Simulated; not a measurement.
# Ag: element swaps in one structure, part 4 of 4

Aim: put other elements on the sites of Ag (Ag → Cd; Ag → Cu), relax each crystal within the symmetry of the start, and see how size, gap and stability follow.

DFT PBEsol, scalar-relativistic, plane waves, PAW. Earlier steps stand in the parts before.

### Step 10. Side by side

Lengths are those of the vectors of the cell that was run:

| swap | formula | volume (Å³/atom) | a (Å) | b (Å) | c (Å) | gap (eV) | space group |
| --- | --- | --- | --- | --- | --- | --- | --- |
| none | Ag | 16.67 | 2.867 | 2.867 | 9.365 | metal | P6_3/mmc (194) |
| Ag → Cd | Cd | 21.13 | 2.943 | 2.943 | 11.266 | metal | P6_3/mmc (194) |
| Ag → Cu | Cu | 11.32 | 2.520 | 2.520 | 8.237 | metal | P6_3/mmc (194) |

Lengths are those of the computed cell.

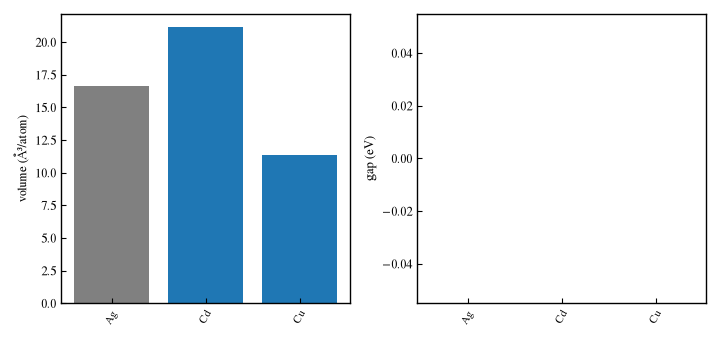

Volume, gap of each crystal; the start is grey.

### Step 11. Summary of results

The summary covers parts 1 to 4.

| quantity | value |
| --- | --- |
| Ag → Cd (Cd) | 21.13 Å³/atom, gap none (metal) |
| Ag → Cu (Cu) | 11.32 Å³/atom, gap none (metal) |

What this shows: Per atom and against the relaxed parent, Cd is the largest of the new crystals (+26.7 %) and Cu the smallest (-32.1 %). All of them are metals at this level.

Wall time of the runs with 4 atoms in the input: PBEsol single point (2 runs), 2.1 to 2.3 s each; PBEsol cell relaxation (5 runs), 30 to 96 s each. They ran on one thread of AMD EPYC 7R43 (Zen 3) or Arm Neoverse V1. This isn't a like-for-like benchmark. The hosts were shared, so the times are rough. The program was a development build.
